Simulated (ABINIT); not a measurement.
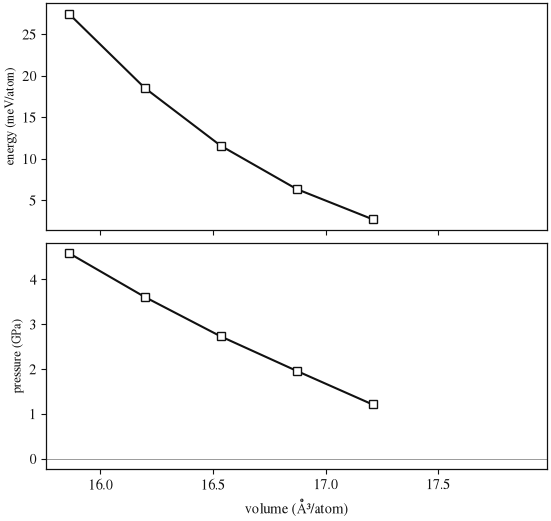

The figure shows the energy and pressure against volume for LiCl, space group Fm-3m (No. 225).

Cell as given: a = 3.627 Å, b = 3.627 Å, c = 3.627 Å, α = 60.00°, β = 60.00°, γ = 60.00°; 2 atoms.

Method: plane-wave DFT, no spin polarisation; energies at scaled volumes of the given cell, shape and fractions fixed, counted from the fit's minimum, third-order Birch-Murnaghan fit (ABINIT 10.8.3). Level: BLYP.

- k mesh: 9×9×9
- occupations: Fermi–Dirac
- smearing width: 0.05 eV
- potentials: JTH PAW PBE v2.0
- wave cutoff: 680.3 eV
- program settings: ecut fine grid 1278.94 eV

The points at volume 17.55 Å³/atom and 17.88 Å³/atom are left out of the plot. What values does the calculation give there?

```tsv
volume (Å³/atom)	energy (meV/atom)	pressure (GPa)
17.55	0.64	0.49
17.88	0.01	-0.15
```

Limits of the calculation: the fit and the printed pressures don't fully agree, or the minimum lies near the end of the range; pressures at fixed basis lie under the slope of the energies.

Time and hardware: the BLYP equation of state behind this (2 atoms in its input) took 40 s of wall time on one thread of AMD EPYC 9R45 (Zen 5). Launch command: `abinit run.abi > log 2>&1`. The host was shared, so the time is rough.
